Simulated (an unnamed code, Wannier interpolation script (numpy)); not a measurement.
**CoH: Hall response under strain**

How sensitive is the Hall response of CoH to the lattice?

Main program and level: unnamed code; PBEsol, plane waves, spinors with spin–orbit coupling; Wannier interpolation.

## (1) Set-up

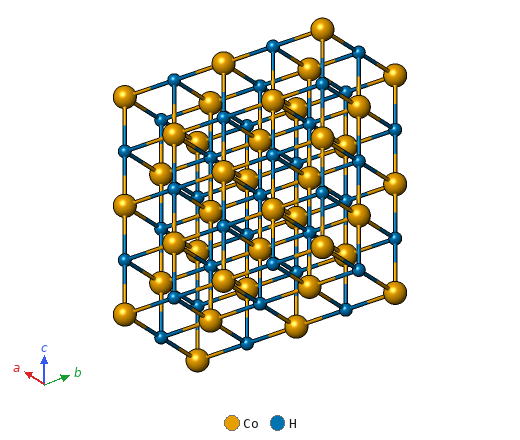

Start, viewed from a free direction; cobalt orange, hydrogen blue. 1×2×2 cells are drawn. This picture shows the conventional cell, with its axes. Some periodic images of atoms are drawn too.

The cell is taken from the Materials Project. The cell comes from a database of computed structures and need not be a phase that has been made.

## (2) The state with spin–orbit coupling, the unnamed code

Anomalous and spin Hall currents need spin–orbit coupling here, so the states are spinors from the start. The run fixes the density and the energy scale for the windows of the Wannier step. With the coupling on, the direction of the moments lowers the symmetry and decides which components may be finite. A path through the zone is solved too, as a test for the model.

Starting order: parallel moments, majority spin along (0.00, 0.00, 1.00).

input.yaml reads:

```yaml
crystal:
  lattice:
    - [0.0, 1.84296171, 1.84296171]
    - [1.84296171, 0.0, 1.84296171]
    - [1.84296171, 1.84296171, 0.0]
  atoms:
    - { symbol: Co, position: [0.0, 0.0, 0.0], spin: 2.0, spin_axis: [0.0, 0.0, 1.0] }
    - { symbol: H, position: [0.5, 0.5, 0.5] }
kpoints:
  mp_grid: { grid: [10, 10, 10] }
  band_path:
    path:
      - [0.0, 0.0, 0.0]
      - [0.5, 0.0, 0.5]
      - [0.625, 0.25, 0.625]
      - [0.375, 0.375, 0.75]
      - [0.0, 0.0, 0.0]
      - [0.5, 0.5, 0.5]
    npoints: 15
scf:
  occupations: { method: fermi_dirac, width: 0.05 }
  n_extra_bands: 12
  max_iter: 120
hamiltonian:
  xc: pbesol
  pseudopotentials: { kind: nc_fr }
magnetization:
  noncollinear: true
  spin_orbit: true
basis:
  ecutwfc: 1040.0
output:
  write_bands: true
  eigenvalues: true
checkpoint:
  write: ck
```

Run with:

```bash
> dft run input.yaml --threads 2 --pin off --max-ram 5120MiB --backend cpu --events-out ev --progress --plain --runs-dir out
```

Numbers of over 12 decimals in the logs are rounded to 6 here.

The program printed:

```text
Warning: basis.ecutwfc = 1040 eV is below the records' recommended 1306.14654 eV, and the density's cutoff is lower with it unless basis.ecutrho_ratio is high enough to keep the records' density cutoff: compare with a run at a higher cutoff
scf.n_extra_bands = 12 over 18 filled bands (N_el = 18.0): the run solves 30 bands
Engine: dft, aarch64-unknown-linux-gnu
Pseudopotentials: kind: nc_fr
[...]
k-point 0: bands = [... 14 lower, 16.4122, 16.6490, 16.6537, 16.6980, 17.6188, 17.6219, 32.9756, 33.0004, ... 8 higher]
  k-point 1: bands = [... 14 lower, 16.3713, 16.5318, 16.7204, 16.7672, 17.5631, 17.5775, 31.3227, 31.3246, ... 8 higher]
  k-point 2: bands = [... 14 lower, 16.3738, 16.3919, 16.7647, 16.8362, 17.5921, 17.6355, 28.1752, 28.2994, ... 8 higher]
  k-point 101: bands = [... 14 lower, 17.3661, 18.3676, 18.3776, 18.3917, 18.7821, 18.8728, 21.9149, 22.8161, ... 8 higher]
[key lines of the parts left out:]
SCF converged after 14 iterations
Magnetization: |M| = 1.2087 μB,  M = (+0.0000, +0.0000, +1.2087) μB
Free energy (F): -4173.732064 eV
Fermi energy:    18.056955 eV
```

Elapsed: 23 s, on 2 threads of Arm Neoverse V2, shared host; peak memory 0.5 GiB; 46 s of CPU time.

Read from the output:

```
Fermi energy  : 18.06 eV
magnetization : 1.209 μB
```

The run ends ferromagnetic, in the typed pattern.

The cutoff lies under the one recommended for these potentials, to save time; total energies need not be converged at it.

## (3) Wannier functions

Hall sums need up to millions of k-points, far too many to solve directly. Wannier functions carry the Hamiltonian from a coarse mesh to any point. States in the frozen window are kept exactly on the mesh, and the wide outer window gives the s and p orbitals states to project on.

Trial orbitals: Co 4s, Co 4p, Co 3d and H 1s (20 spinor functions). The windows are counted from the Fermi energy of the run before: outer to 48.0 eV above it, frozen to 3.0 eV.

input.yaml, the sections that differ from step 2:

```yaml
kpoints:
  mp_grid: { grid: [10, 10, 10] }
checkpoint:
  read: ck
  post_process_only: true
output:
  wannier:
    kmesh: [6, 6, 6]
    projections:
      - { species: Co, l: s, shell: 4 }
      - { species: Co, l: p, shell: 4 }
      - { species: Co, l: d, shell: 3 }
      - { species: H, l: s, shell: 1 }
    seedname: w
    disentanglement: { window: [5.34, 66.06], frozen_window: [5.34, 21.06] }
# crystal, scf, hamiltonian, magnetization, basis: as in step 2
```

The program printed:

```text
[...]
Co: the file doesn't list 4p, so it is added from the neutral free atom
[...]
Crystal: 2 atoms, lattice volume = 12.519 Å³
Basis set: ecut = 1040 eV, 941 PW (Γ)
Bands: 30, of which v1, the nominal top of the filled ones, is band 18 counted from 1 (17 counted from 0)
Symmetry: 8 space group operations + 8 with time reversal
[...]
k-points: 102 of 1000 (time reversal used)
[...]
--- Band table (eV; the first three rows and the last of 102) ---
  k-point 0: bands = [... 14 lower, 16.4122, 16.6490, 16.6537, 16.6980, 17.6188, 17.6219, 32.9756, 33.0004, ... 8 higher]
  k-point 1: bands = [... 14 lower, 16.3713, 16.5318, 16.7204, 16.7672, 17.5631, 17.5775, 31.3227, 31.3246, ... 8 higher]
  k-point 2: bands = [... 14 lower, 16.3738, 16.3919, 16.7647, 16.8362, 17.5921, 17.6355, 28.1752, 28.2994, ... 8 higher]
  k-point 101: bands = [... 14 lower, 17.3661, 18.3676, 18.3776, 18.3917, 18.7821, 18.8728, 21.9149, 22.8161, ... 8 higher]
[key lines of the parts left out:]
Magnetization: |M| = 1.2087 μB,  M = (-0.0000, +0.0000, +1.2087) μB
Free energy (F): -4173.732064 eV
Fermi energy:    18.056955 eV
```

Run time: 21 s. Hardware: 2 threads; peak memory 0.64 GiB.

The run warns that some states missed the solver's threshold; the test on the path below shows whether that reached the model.

The run wrote the overlaps, projections and energies for the next step.

## (4) Sums over the zone

The Berry curvature peaks sharply where spin–orbit coupling splits states near the Fermi energy, so the sum is repeated on finer meshes, and a temperature smooths the occupation step.

A script picks the subspace from the projections, lowers the spread by a short descent, and takes spin and orbital operators from the orthonormalised projections. Pairs of states closer than 0.02 eV are damped in the spin and orbital sums (the key broadening serves the optics alone). Meshes are rounded to multiples of the Wannier mesh, and the results are averaged over the point group, which imposes its zeros and equalities. The tops of the windows are set anew from the energies on the Wannier mesh. Vectors are given as (σ_yz, σ_zx, σ_xy). The axis is that of the majority spin, which the programs print as a positive magnetization (up less down electrons); the magnetic moment of electrons points against their spin, so papers that count along it give the other sign.

berry.in reads:

```
seed = w
model = projections
fermi_energy = 18.05696
temperature = 200
threads = 2
electrons = 10
moments = -0.000 -0.000 1.208  0.000 0.000 0.436
meshes = 24 24 24  54 54 54  84 84 84
reduce_mesh = true
outer_window = 5.34 54.54
frozen_window = 5.34 21.06
subspace_iterations = 15
spread_steps = 150
start = atomic
broadening = 0.1
plane = -0.5 -0.5 -0.0  1 0 0  0 1 0
plane_points = 61
node_window = 0.2
node_mesh = 14
tight_binding_limit = true
bands_file = bands.tsv
path = 0 0 0  0.5 0 0.5  0.625 0.25 0.625  0.375 0.375 0.75  0 0 0  0.5 0.5 0.5
check_window = 1.5
```

Run with:

```bash
> python berry.py berry.in
```

The program printed:

```text
Wannier interpolation of Berry-phase quantities

 bands 46, functions 20, k-points 216 (6 6 6), neighbours 8
 states in the outer window: 22 to 36; frozen: 10 to 12
 subspace: Omega_I = 12.3265 A^2 after 15 iterations; least singular value of the projections 8.89e-02; spread descent 16 steps; share on the trial orbitals 0.9959
 total spread 19.3521 A^2
   n      centre (A)                     spread (A^2)
   1    0.0000    0.0000    0.0000     1.4050
   2    0.0000    0.0000    0.0000     1.4237
   3    0.0000    0.0000    0.0000     1.8160
   4    0.0000    0.0000    0.0000     1.8362
   5    0.0000    0.0000    0.0000     1.8160
   6    0.0000    0.0000    0.0000     1.8362
[...]
sums are averaged over 16 operations of the point group (8 with time reversal)
 Fermi level of the model for 10 electrons at 200 K: 18.0759 eV (+19 meV from the typed one)

 bands on the path within 1.5 eV of the Fermi level: miss against the run's own, r.m.s. 16.8 meV, largest 169 meV (696 levels)
 model ready after 7 s

 anomalous Hall conductivity at the Fermi level (S/cm)
   mesh            T = 0: yz          zx          xy    |  T: yz          zx          xy       seconds   points summed
   24   24   24          0.0         0.0      -290.2  |         0.0         0.0      -374.9       4.5     13824
   54   54   54          0.0         0.0      -231.7  |         0.0         0.0      -283.3       5.4     16200
   84   84   84          0.0         0.0      -272.9  |         0.0         0.0      -275.2      17.2     52704
 mesh 24 24 24: spin Hall z:xy x:yz y:zx     142.4     533.7     525.3; orbital    3099.4    3174.5    3158.5; Nernst   0.000   0.000  -1.636
 mesh 54 54 54: spin Hall z:xy x:yz y:zx     116.9     497.9     467.0; orbital    3078.6    3166.5    3154.1; Nernst   0.000   0.000  -0.431
 mesh 84 84 84: spin Hall z:xy x:yz y:zx     117.2     487.3     474.1; orbital    3074.3    3164.6    3147.7; Nernst   0.000   0.000  -0.260
 without the off-diagonal position elements, mesh 54 54 54, at T:         0.0         0.0      -282.5
 largest part removed by the averaging on the shifted mesh 24 24 24 (noise of model and mesh): ahc 32, shc 112, ohc 55

 at the Fermi level, T = 200 K: states below 10.000, density of states 1.235 /eV a cell
 anomalous Nernst conductivity yz zx xy (A/(m K)):     0.000     0.000    -0.260
 plasma energies xx yy zz (eV):    6.171    6.171    6.169
 spin moment of the model (muB):    0.000    0.000    1.193
 orbital moment about the atoms (muB):   0.0000   0.0000   0.0475
 spin Hall conductivity ((hbar/e) S/cm); rows current, columns field
   x         0.0        0.0        0.0
             0.0        0.0      487.3
             0.0     -474.1        0.0
   y         0.0        0.0     -487.3
             0.0        0.0        0.0
           474.1        0.0        0.0
   z         0.0      117.2        0.0
          -117.2        0.0        0.0
             0.0        0.0        0.0
 orbital (atom-centred) Hall conductivity ((hbar/e) S/cm); rows current, columns field
   x         0.0        0.0        0.0
             0.0        0.0     3164.6
             0.0    -3147.7        0.0
   y         0.0        0.0    -3164.6
             0.0        0.0        0.0
          3147.7        0.0        0.0
   z         0.0     3074.3        0.0
         -3074.3        0.0        0.0
             0.0        0.0        0.0
[...]
curvature map on 61 x 61 points: largest |Omega| x y z (A^2)      103.5      103.5      482.8

 touching points of neighbouring bands within 0.2 eV: 13 found (2 s; the search isn't exhaustive)
    k (fractional)              lower band  E-EF (eV)  Chern number
  -0.0745  -0.4147  -0.4892        9       0.058 line or unresolved
  -0.4147  -0.0745  -0.4892        9       0.058 line or unresolved
  -0.2103   0.0866   0.2970       10      -0.147 line or unresolved
   0.0866  -0.2103   0.2970       10      -0.147 line or unresolved
   0.2103  -0.4927   0.2970       10      -0.147 line or unresolved
  -0.4927   0.2103   0.2970       10      -0.147 line or unresolved
   0.3617   0.3617   0.0000       10       0.167       -1
  -0.3458  -0.3458   0.0000       11       0.138       -1
  -0.2103   0.4927  -0.2970       10      -0.147 line or unresolved
   0.4927  -0.2103  -0.2970       10      -0.147 line or unresolved
  -0.3617  -0.3617   0.0000       10       0.167       +1
   0.2103  -0.0866  -0.2970       10      -0.147 line or unresolved
  -0.0866   0.2103  -0.2970       10      -0.147 line or unresolved

 done after 42 s
```

Elapsed: 43 s, on 2 threads; peak memory 0.34 GiB.

The model follows the run's bands within 1.5 eV of the Fermi energy to 17 meV r.m.s. and 169 meV at worst, inside the 50 and 400 meV that were set as limits.

On the meshes from coarse to fine the Hall conductivity along the spin axis at 200 K reads -375, -283 and -275 S/cm. The last step changes it by about 3 %.

On the meshes from coarse to fine the spin Hall component z:xy at 200 K reads 142, 117 and 117 (hbar/e) S/cm. The last step changes it by under 1 %.

T = 200 K, mesh [84, 84, 84]. Table of anomalous Hall conductivity, xy by shift of the Fermi energy, zero at the neutral filling:

| shift of the Fermi energy (eV) | anomalous Hall conductivity, xy (S/cm) |
| --- | --- |
| -1.50 | -1235 |
| -1.25 | -918 |
| -1.00 | -2357 |
| -0.75 | -1052 |
| -0.50 | -838 |
| -0.25 | -413 |
| 0.00 | -275 |
| 0.25 | -26 |
| 0.50 | 1292 |
| 0.75 | 493 |
| 1.00 | 228 |
| 1.25 | 125 |
| 1.50 | 80.1 |

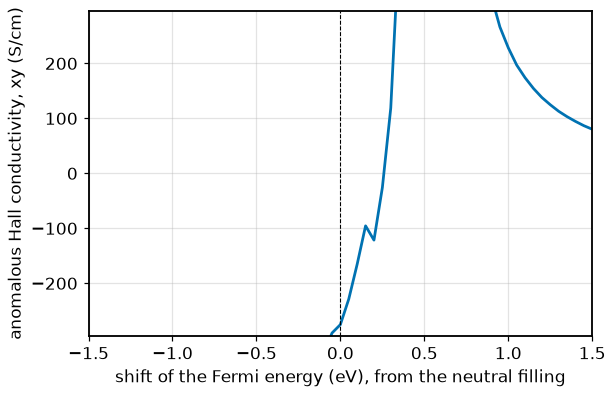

Anomalous Hall conductivity, xy, plotted against shift of the Fermi energy.

T = 200 K, mesh [84, 84, 84]. The spin Hall conductivity, z:xy by shift of the Fermi energy, zero at the neutral filling:

| shift of the Fermi energy (eV) | spin Hall conductivity, z:xy ((hbar/e) S/cm) |
| --- | --- |
| -1.4 | -673 |
| -1.2 | -239 |
| -1.0 | 914 |
| -0.8 | 404 |
| -0.6 | 75.1 |
| -0.4 | -7.5 |
| -0.2 | 40.2 |
| 0.0 | 117 |
| 0.2 | 261 |
| 0.4 | 848 |
| 0.6 | 524 |
| 0.8 | 341 |
| 1.0 | 168 |
| 1.2 | 112 |
| 1.4 | 83.8 |

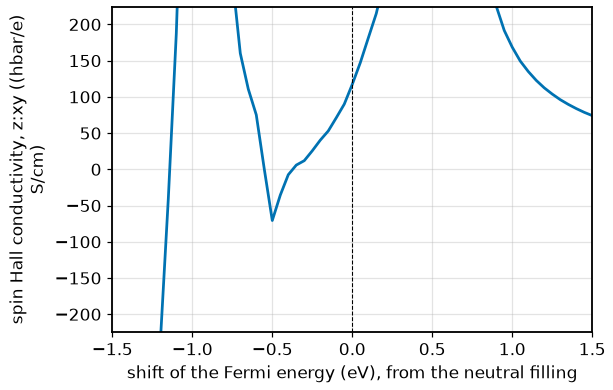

Spin Hall conductivity, z:xy against shift of the Fermi energy.

## (5) Self-consistent run, the unnamed code

The cell is changed (volume strain -0.060, counted from the unstrained cell), and the chain is run anew.

Starting order: parallel moments, majority spin along (0.00, 0.00, 1.00).

The cell differs from the one that the last finished run ended in (a 2.606 → 2.553 Å, b 2.606 → 2.553 Å, c 2.606 → 2.553 Å).

input.yaml, the sections that differ from step 3:

```yaml
crystal:
  lattice:
    - [0.0, 1.80533969, 1.80533969]
    - [1.80533969, 0.0, 1.80533969]
    - [1.80533969, 1.80533969, 0.0]
  atoms:
    - { symbol: Co, position: [0.0, 0.0, 0.0], spin: 2.0, spin_axis: [0.0, 0.0, 1.0] }
    - { symbol: H, position: [0.5, 0.5, 0.5] }
kpoints:
  mp_grid: { grid: [10, 10, 10] }
  band_path:
    path:
      - [0.0, 0.0, 0.0]
      - [0.5, 0.0, 0.5]
      - [0.625, 0.25, 0.625]
      - [0.375, 0.375, 0.75]
      - [0.0, 0.0, 0.0]
      - [0.5, 0.5, 0.5]
    npoints: 15
output:
  write_bands: true
  eigenvalues: true
checkpoint:
  write: ck
# scf, hamiltonian, magnetization, basis: as in step 3
```

Run with:

```bash
> dft run input.yaml --threads 2 --pin off --max-ram 5120MiB --backend cpu --events-out ev --progress --plain --runs-dir out
```

The program printed:

```text
[...]
Crystal: 2 atoms, lattice volume = 11.768 Å³
Basis set: ecut = 1040 eV, 893 PW (Γ)
Bands: 30, of which v1, the nominal top of the filled ones, is band 18 counted from 1 (17 counted from 0)
Symmetry: 8 space group operations + 8 with time reversal
[...]
k-points: 102 of 1000 (time reversal used)
[...]
k-point 0: bands = [... 14 lower, 17.8214, 17.8399, 17.9232, 17.9304, 18.9055, 18.9078, 35.1311, 35.1598, ... 8 higher]
  k-point 1: bands = [... 14 lower, 17.7828, 17.8142, 17.9358, 17.9717, 18.8370, 18.8513, 33.3408, 33.3479, ... 8 higher]
  k-point 2: bands = [... 14 lower, 17.7902, 17.8058, 17.9793, 18.0394, 18.8667, 18.9103, 30.0673, 30.1771, ... 8 higher]
  k-point 101: bands = [... 14 lower, 18.8850, 19.7362, 19.7481, 19.7525, 20.1671, 20.2585, 23.7425, 24.5244, ... 8 higher]
[key lines of the parts left out:]
SCF converged after 14 iterations
Magnetization: |M| = 1.0738 μB,  M = (+0.0000, -0.0000, +1.0738) μB
Free energy (F): -4173.728257 eV
Fermi energy:    19.464996 eV
```

Elapsed: 23 s, on 2 threads; peak memory 0.49 GiB; 45 s of CPU time.

Read from the output:

```yaml
fermi_energy: 19.46 eV
magnetization: 1.074 μB
```

The run ends ferromagnetic, in the typed pattern.

## (6) The Wannier set

The Wannier step is made anew for this run.

Trial orbitals: Co 4s, Co 4p, Co 3d and H 1s (20 spinor functions). The windows are counted from the Fermi energy of the run before: outer to 48.0 eV above it, frozen to 3.0 eV.

input.yaml, the sections that differ from step 5:

```yaml
kpoints:
  mp_grid: { grid: [10, 10, 10] }
checkpoint:
  read: ck
  post_process_only: true
output:
  wannier:
    kmesh: [7, 7, 7]
    projections:
      - { species: Co, l: s, shell: 4 }
      - { species: Co, l: p, shell: 4 }
      - { species: Co, l: d, shell: 3 }
      - { species: H, l: s, shell: 1 }
    seedname: w
    disentanglement:
      window: [6.19, 67.46]
      frozen_window: [6.19, 22.46]
      conv_tol: 1.0e-07
      mix: 1.0
    minimise: true
    conv_tol: 1.0e-05
    max_iter: 1500
    write_tb: true
    ahc: { kmesh: [21, 21, 21], sigma_tolerance_s_per_cm: 25.0 }
# crystal, scf, hamiltonian, magnetization, basis: as in step 5
```

The program printed:

```text
[...]
Co: the file doesn't list 4p, so it is added from the neutral free atom
[...]
Crystal: 2 atoms, lattice volume = 11.768 Å³
Basis set: ecut = 1040 eV, 893 PW (Γ)
Bands: 30, of which v1, the nominal top of the filled ones, is band 18 counted from 1 (17 counted from 0)
Symmetry: 8 space group operations + 8 with time reversal
[...]
k-points: 102 of 1000 (time reversal used)
[...]
WARN: <dir> 520 periodic images of 520 elements of H(R) lie 4.88e-4 to 1.95e-3 Å beyond their element's nearest image, near the 9.77e-4 Å window within which an element is shared among its images; whether they share it moves the interpolated H(k) by 5.9e-3 eV (Frobenius norm, root mean square over the Brillouin zone); at the model's own mesh points H(k) does not change
[key lines of the parts left out:]
Magnetization: |M| = 1.0738 μB,  M = (+0.0000, -0.0000, +1.0738) μB
Free energy (F): -4173.728257 eV
Fermi energy:    19.464996 eV
```

It took 54 s on 2 threads; peak memory 0.82 GiB; 1.7 min of CPU time.

Numbers from this step:

```yaml
gauge_invariant_spread: 10.48 Å²
total_spread: 13.30 Å²
line_searches_of_the_spread: 59
subspace_iterations: 48
mean_miss_of_frozen_states_between_mesh_points: 0.002003 eV
```

The run warns that some states missed the solver's threshold; the test on the path below shows whether that reached the model.

(Part 1 of 2 ends here.)

[Logs and program files are shortened in this print: banners, set-up blocks, solver, clock and traceback lines can be left out without a mark of their own.]

[Logs are printed without paths, hosts, clocks, repeated set-up lines and the standing remarks that a program may print on its own settings, such as how far it seeks lower states.]

[Hosts, paths, dates, database ids (printed as entryN), source tags and the programs' standing remarks are cut or masked in the printed files.]

[Where a cell is said to come from a database of computed structures, the database is the Materials Project.]

[Lattice constants of own cells that a recipe calls measured were typed without a cited source.]
